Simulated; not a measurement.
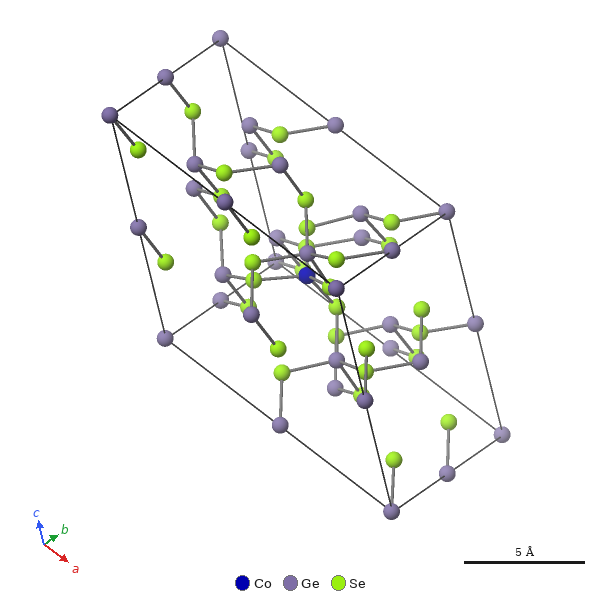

Crystal structure, ball-and-stick style, seen slightly off an axis. The lines enclose the supercell; boundary atoms appear with their images. The host is GeSe2, in a cell of 48 sites, and the cell carries a charge of -1.

### How does this supercell depart from the perfect host?

Cobalt on a germanium site (a substitutional impurity). It is bonded to four Se in a distorted tetrahedral arrangement at about 2.3 Å.

Calculation details: DFT PBE, scalar-relativistic, plane waves, PAW; E_cut = 420 eV, a 2×2×2 sampling of the Brillouin zone, Gaussian smearing of 0.01 eV, collinear spins.

### Is a magnetic moment found?

Yes, 2.0 μB in the cell.

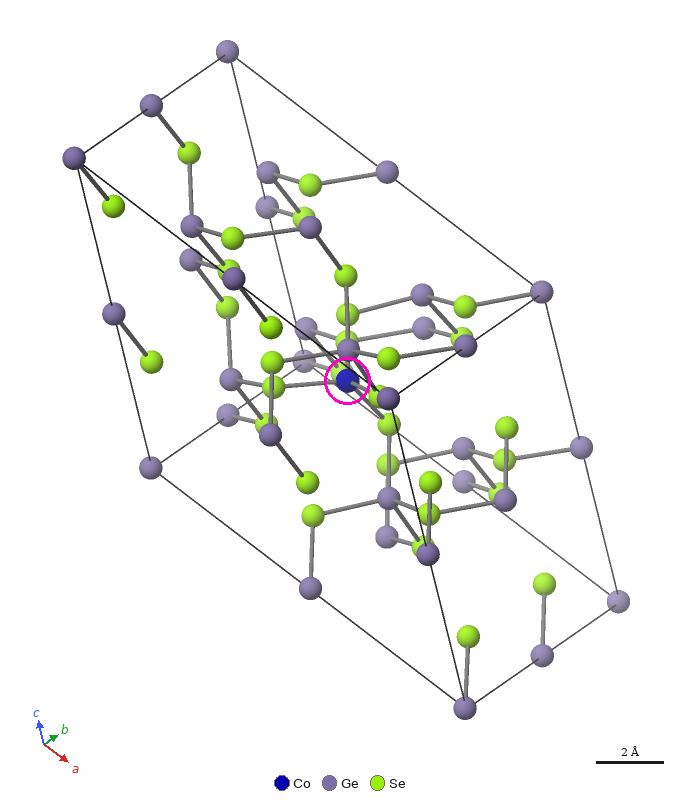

The same cell with a ring at the defect's site.

The atoms were relaxed in the host's cell with DFT PBE, scalar-relativistic, plane waves, PAW.

Cost: the PBE relaxation behind this (48 atoms in its input) needed 1.8 min on 4 threads of AMD EPYC 9R45 (Zen 5), with a peak memory of 7.3 GiB. The machine was shared, so the time is rough. The program was a development build.
